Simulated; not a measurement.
# Angle-resolved view of the (100) face of CsCl-type TiFe (8-atom slab)

Wanted: the bands by layer, the work function or ionisation potential, and valence spectra of the (100) face of CsCl-type TiFe (8-atom slab).

Calculated with an electronic-structure code; DFT, PBEsol, plane-wave PAW, default files, scalar-relativistic.

## (1) The starting structure

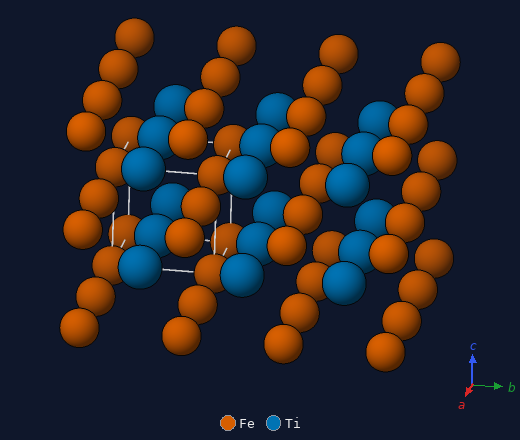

Start, viewed slightly off an axis; iron orange, titanium blue. 3×3×2 cells are drawn. Some periodic images of atoms are drawn too.

## (2) The crystal that the slab is cut from

The crystal itself, as given and without relaxation, is the reference for what the surface changes.

input.yaml reads:

```yaml
crystal:
  lattice:
    - [2.976, 0.0, 0.0]
    - [0.0, 2.976, 0.0]
    - [0.0, 0.0, 2.976]
  atoms:
    - { symbol: Fe, position: [0.0, 0.0, 0.0], spin: 3.0 }
    - { symbol: Ti, position: [0.5, 0.5, 0.5], spin: 1.0 }
magnetization:
  spin_polarized: true
kpoints:
  mp_grid: { grid: [8, 8, 8] }
scf:
  occupations: { method: fermi_dirac, width: 0.05 }
  n_extra_bands: 4
hamiltonian:
  xc: pbesol
  pseudopotentials: { kind: paw }
output:
  forces: true
  stress: true
```

Launch:

```sh
$ dft run input.yaml --threads 4 --pin off --max-ram 14336MiB --backend cpu --events-out ev --progress --plain --runs-dir out
```

Numbers of over 12 decimals in the logs are rounded to 6 here.

The program printed:

```text
Warning: the band count 18 (scf.n_extra_bands) hosts the net moment |M| = 4.0000 μB (N_el = 28) but caps the reachable moment at 2·n_bands − N_el = 8.0000 μB, below the 20 bands that the automatic rule leaves for it — a moment growing past the seed, or the majority channel's smearing tail, pins there with fewer empty majority states than that count leaves; raise or omit scf.n_extra_bands unless the cap is intended
scf.n_extra_bands = 4 over 14 filled bands (N_el = 28.0): the run solves 18 bands
Engine: dft, aarch64-unknown-linux-gnu
Pseudopotentials: kind: paw
Pseudopotential: Fe, paw, valence charge 16, recommended cutoff 420 eV (normal), Fe.paw
Pseudopotential: Ti, paw, valence charge 12, recommended cutoff 420 eV (normal), Ti.paw
Functional definition: PBEsol
  exchange = pbesol_x
  correlation = pbesol_c
Crystal: 2 atoms, lattice volume = 26.357 Å³
Basis set: ecut = 420 eV, 485 PW (Γ), exchange–correlation on 40×40×40 points (8 copies of the dense FFT grid, shifted against one another)
Bands: 18, of which v1, the nominal top of the filled ones, is band 14 counted from 1 (13 counted from 0)
Symmetry: 48 space group operations
Space group: Pm-3m (ITA 221), of the structure as read, at distance tolerance 3.0e-5 Å
Magnetic group: BNS 221.92 (UNI 1594), of the structure as read, at distance tolerance 3.0e-5 Å
k-points: 35 of 512
Non-local potential: Fe, projectors of the file, l = 0: 3, l = 1: 2, l = 2: 3, l = 3: 1
Non-local potential: Ti, projectors of the file, l = 0: 3, l = 1: 2, l = 2: 3, l = 3: 1
PAW form: soft (Blöchl's): semilocal exchange-correlation on the pseudo side does not see the compensation charge
PAW frozen core: Fe, regenerated for the run's functional, and the local potential with it (the file was generated under x = pbe(κ = 0.804, μ = 0.219515), c = pbe(β = 0.066725))
PAW frozen core: Ti, regenerated for the run's functional, and the local potential with it (the file was generated under x = pbe(κ = 0.804, μ = 0.219515), c = pbe(β = 0.066725))
PAW one-centre angular grid: Fe, 590 points (default); XC on 64 Gauss nodes
PAW one-centre angular grid: Ti, 590 points (default); XC on 64 Gauss nodes
Initial density: superposition of atomic densities (chi_scale 0.1, normalization cell)
Starting moments: Σ|m| = 4 μB on 2 of 2 sites
Initial wavefunctions: pseudopotential atomic-orbital guess
Functional: x = pbesol(κ = 0.804, μ = 0.123457), c = pbesol(β = 0.046)
SCF iter   1: F=—  HF=-6925.009387 eV  |F-HF|=—  |Δ(HF+E_count)|=         —  Δρ=2.39e-1 (↑2.39e-1 ↓1.47e-1)  dr2=2.50e0  dr2_m=8.58e0  M=0.149 μB ∫|m|=0.740 μB  β_m=0.30  ethr=3.10e-3  ⟨swp⟩=3.2  Hψ=4746  notcnv=0
Mixer restart at iter 1: flushing history
preconditioner: auto → none  [metal: Δε(μ)=0.012 eV  Ē_g=4.319 eV  σ=0.050 eV  W_gap=0.06  n_scr=6 (ndim 8)  ℏωp=25.1 eV  f_vac=0.000  D(μ)=1.16/eV (n_scr^D=6)  sad-step TF]
SCF iter   2: F=—  HF=-6923.481363 eV  |F-HF|=—  |Δ(HF+E_count)|=    1.53e0  Δρ=1.51e-1 (↑1.51e-1 ↓1.32e-1)  dr2=8.62e-1  dr2_m=4.60e0  M=0.113 μB ∫|m|=0.638 μB  β_m=0.64  ethr=3.10e-3  ⟨swp⟩=2.3  Hψ=2497  notcnv=0
SCF iter   3: F=—  HF=-6922.748360 eV  |F-HF|=—  |Δ(HF+E_count)|=   7.33e-1  Δρ=1.93e-1 (↑1.93e-1 ↓1.46e-1)  dr2=2.74e1  dr2_m=1.43e-1  M=0.114 μB ∫|m|=0.315 μB  β_m=0.42  ethr=3.08e-3  ⟨swp⟩=3.7  Hψ=4625  notcnv=0  recentre
SCF iter   4: F=—  HF=-6923.532754 eV  |F-HF|=—  |Δ(HF+E_count)|=   7.84e-1  Δρ=1.73e-2 (↑4.22e-3 ↓1.73e-2)  dr2=1.03e-1  dr2_m=1.21e-2  M=0.025 μB ∫|m|=0.369 μB  β_m=0.45  ethr=3.08e-3  ⟨swp⟩=3.7  Hψ=3589  notcnv=0
SCF iter   5: F=—  HF=-6923.606190 eV  |F-HF|=—  |Δ(HF+E_count)|=   7.34e-2  Δρ=7.16e-3 (↑3.22e-3 ↓7.16e-3)  dr2=1.68e-2  dr2_m=2.88e-3  M=0.031 μB ∫|m|=0.317 μB  β_m=0.72  ethr=3.69e-4  ⟨swp⟩=2.2  Hψ=2138  notcnv=0
SCF iter   6: F=—  HF=-6923.632390 eV  |F-HF|=—  |Δ(HF+E_count)|=   2.62e-2  Δρ=2.33e-3 (↑2.19e-3 ↓2.33e-3)  dr2=2.50e-4  dr2_m=1.14e-3  M=0.036 μB ∫|m|=0.216 μB  β_m=0.78  ethr=6.00e-5  ⟨swp⟩=2.1  Hψ=1983  notcnv=0
SCF iter   7: F=—  HF=-6923.632662 eV  |F-HF|=—  |Δ(HF+E_count)|=   2.73e-4  Δρ=2.47e-3 (↑2.47e-3 ↓4.31e-4)  dr2=1.36e-3  dr2_m=4.22e-4  M=0.032 μB ∫|m|=0.179 μB  β_m=0.89  ethr=8.91e-7  ⟨swp⟩=2.1  Hψ=2561  notcnv=0
SCF iter   8: F=—  HF=-6923.632913 eV  |F-HF|=—  |Δ(HF+E_count)|=   2.50e-4  Δρ=1.00e-3 (↑1.00e-3 ↓5.37e-4)  dr2=1.67e-4  dr2_m=1.10e-4  M=0.026 μB ∫|m|=0.132 μB  β_m=0.87  ethr=8.91e-7  ⟨swp⟩=2.1  Hψ=2112  notcnv=0
SCF iter   9: F=—  HF=-6923.633039 eV  |F-HF|=—  |Δ(HF+E_count)|=   1.26e-4  Δρ=4.65e-4 (↑3.81e-4 ↓4.65e-4)  dr2=3.49e-6  dr2_m=4.15e-5  M=0.021 μB ∫|m|=0.098 μB  β_m=0.93  ethr=5.98e-7  ⟨swp⟩=2.4  Hψ=2057  notcnv=0
SCF iter  10: F=—  HF=-6923.633053 eV  |F-HF|=—  |Δ(HF+E_count)|=   1.39e-5  Δρ=3.55e-4 (↑3.55e-4 ↓1.73e-4)  dr2=8.90e-6  dr2_m=1.66e-5  M=0.016 μB ∫|m|=0.074 μB  β_m=0.97  ethr=1.25e-8  ⟨swp⟩=2.4  Hψ=2338  notcnv=0
SCF iter  11: F=—  HF=-6923.633063 eV  |F-HF|=—  |Δ(HF+E_count)|=   9.73e-6  Δρ=1.45e-4 (↑9.77e-5 ↓1.45e-4)  dr2=5.39e-7  dr2_m=3.50e-6  M=0.011 μB ∫|m|=0.051 μB  β_m=0.98  ethr=1.25e-8  ⟨swp⟩=2.3  Hψ=2337  notcnv=0
SCF iter  12: F=—  HF=-6923.633065 eV  |F-HF|=—  |Δ(HF+E_count)|=   2.63e-6  Δρ=6.69e-5 (↑5.91e-5 ↓6.69e-5)  dr2=1.15e-8  dr2_m=9.57e-7  M=0.007 μB ∫|m|=0.033 μB  β_m=0.99  ethr=1.93e-9  ⟨swp⟩=2.9  Hψ=2502  notcnv=0
SCF iter  13: F=—  HF=-6923.633067 eV  |F-HF|=—  |Δ(HF+E_count)|=   1.20e-6  Δρ=3.78e-5 (↑2.63e-5 ↓3.78e-5)  dr2=3.58e-8  dr2_m=2.47e-7  M=0.004 μB ∫|m|=0.018 μB  β_m=1.00  ethr=4.09e-11  ⟨swp⟩=3.4  Hψ=3379  notcnv=0
SCF iter  14: F=—  HF=-6923.633067 eV  |F-HF|=—  |Δ(HF+E_count)|=   4.40e-7  Δρ=1.30e-5 (↑5.55e-6 ↓1.30e-5)  dr2=1.33e-8  dr2_m=2.04e-8  M=0.001 μB ∫|m|=0.005 μB  β_m=1.00  ethr=4.09e-11  ⟨swp⟩=3.3  Hψ=3228  notcnv=0
SCF iter  15: F=—  HF=-6923.633067 eV  |F-HF|=—  |Δ(HF+E_count)|=   4.02e-8  Δρ=1.17e-6 (↑1.17e-6 ↓2.48e-7)  dr2=3.53e-10  dr2_m=7.11e-11  M=-0.000 μB ∫|m|=0.001 μB  β_m=1.00  ethr=4.09e-11  ⟨swp⟩=3.0  Hψ=2723  notcnv=0
SCF iter  16: F=-6923.633067 eV  HF=-6923.633067 eV  |F-HF|=3.02e-9  |Δ(HF+E_count)|=  2.72e-10  Δρ=1.98e-6 (↑1.33e-6 ↓1.98e-6)  dr2=3.16e-9  dr2_m=2.71e-11  M=-0.000 μB ∫|m|=0.001 μB  ethr=1.26e-12  ⟨swp⟩=1.1  Hψ=3484  notcnv=0
SCF 1 converged in 16 iterations: F = -6923.633067 eV  dr2 = 3.16e-9
  greatest PAW one-centre occupation: 1.000 electrons in one spin orbital (limit 2), on the Fe atom at site 0 (counted from 0), in its partial waves of l = 0
SCF converged after 16 iterations
Magnetization: -0.0001 μB (13.9999 up, 14.0001 down)
Absolute magnetization: 0.0006 μB (∫|ρ↑−ρ↓|, with the PAW one-centre terms)
Spin contamination: 0.0000 ħ² per cell (⟨S²⟩ above its minimum at these occupations)
Per-site moments (μB) at R_I (Å): [(-0.000371084, 1.063133), (0.000153349, 1.063133)]
Free energy (F): -6923.633067 eV
Harris-Foulkes:  -6923.633067 eV  (|F-HF|=3.02e-9)
Internal energy: -6923.625868 eV  (E = F + TS)
E sigma→0 (E₀):  -6923.629468 eV
Entropy (-TS):   -0.007199 eV (-3.599 meV/atom)
Fermi energy:    16.913891 eV
--- Per-component energies (eV) ---
  E_band       = -355.030830
  E_kinetic    = 628.264486
  E_local      = -2962.312209  (includes V_loc(G=0)·N_el)
  E_nonlocal   = 223.871540
  E_hartree    = 1248.172197
  E_xc         = -215.600188
  E_vxc        = -275.306486  (∫ρ·V_xc dr)
  E_paw        = -2355.630967  (= ΣΔE_a)
  E_vpaw       = -465.895864  (= ΣTr[D̂ρ^β])
  E_aug_tail   = 0.000885  (compensation charges beyond the density's cutoff)
  E_ewald      = -3490.710198
  E_core_change = 0.318586  (= ΣΔE_core)
  E_smearing   = -0.007199  (= −TS)
  E_closure    = 0.000000  (closes the sum)
  Σ components = -6923.633067   (vs F -6923.633067, Δ=0.00e0)
--- Forces (eV/Å), atoms counted from 1 ---
  atom   1  Fe     0.00000000     0.00000000    -0.00000000
  atom   2  Ti     0.00000000     0.00000000     0.00000000
  max |Σ_I F_I| component: 6.71e-30 eV/Å
--- Stress (GPa, compression-positive) ---
      -11.350866       0.000000       0.000000
        0.000000     -11.350866       0.000000
        0.000000       0.000000     -11.350866
  P = ⅓ Tr σ = -11.3509 GPa (-113.509 kbar)
```

Wall time 2.6 s (4 threads of Arm Neoverse V1, shared host); peak memory 0.35 GiB; 6 s of CPU time.

This step gave:

```yaml
free_energy: -6923.6331 eV
energy_at_zero_smearing: -6923.6295 eV
smearing_term_ts: 0.007199 eV
fermi_energy: 16.91 eV
absolute_magnetization: 0 μB
symmetry_operations: 48
pressure: -11.35 GPa
```

At this lattice the functional leaves a pressure of -11.4 GPa, which narrows the bands against the functional's own equilibrium. The starting moments died away, so the state found is non-magnetic.

(Continued in part 2 of 5.)

[Logs are printed without paths, hosts, clocks, repeated set-up lines and the standing remarks that a program may print on its own settings, such as how far it seeks lower states.]

[Hosts, paths, dates, database ids (printed as entryN), source tags and the programs' standing remarks are cut or masked in the printed files.]

[Maps of the electrostatic potential energy from the program leave out the sawtooth potential of an applied field or a dipole correction, so their vacuum need not be flat; work functions include it.]
